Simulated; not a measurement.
# Mg₂Si: electron bands

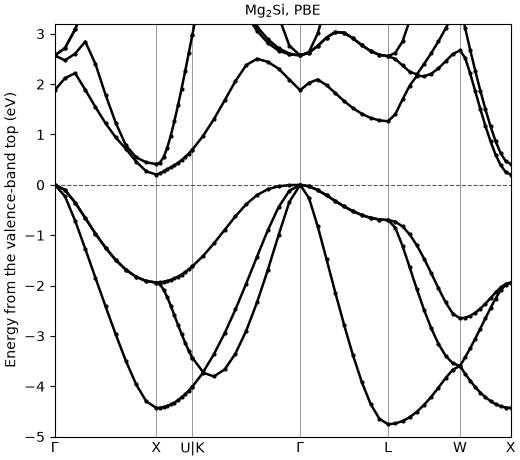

Mg₂Si in the cubic space group Fm3̄m, with a = 6.350 Å. The bands below were calculated with the PBE functional (a plane-wave cutoff of 420 eV and 6 × 6 × 6 k-points). Dots are the computed points. Zero is the top of the valence band.

Along this path the valence-band top lies at Γ and the conduction-band bottom at X. The gap between them is 0.20 eV and indirect; the smallest vertical gap is 1.88 eV, at Γ. The top valence bands (3 of them) reach down to −4.8 eV. PBE as a rule gives too small a gap, so the measured one is probably larger.

| point | highest filled (eV) | lowest empty (eV) | difference (eV) |
| --- | --- | --- | --- |
| Γ | 0.00 | 1.88 | 1.88 |
| X | −1.94 | 0.20 | 2.14 |
| U | −1.62 | 0.70 | 2.32 |
| K | −1.62 | 0.70 | 2.32 |
| L | −0.70 | 1.26 | 1.96 |
| W | −2.65 | 2.67 | 5.32 |

Cost of the run (SCF and bands, PBE, Mg2Si, 3 atoms, k-mesh 6×6×6, cutoff 420 eV): 2.7 s of wall time on 1 × NVIDIA H100 80GB HBM3 (shared by up to 6 runs) with 3 threads of AMD EPYC 7R13 (Zen 3), shared host.
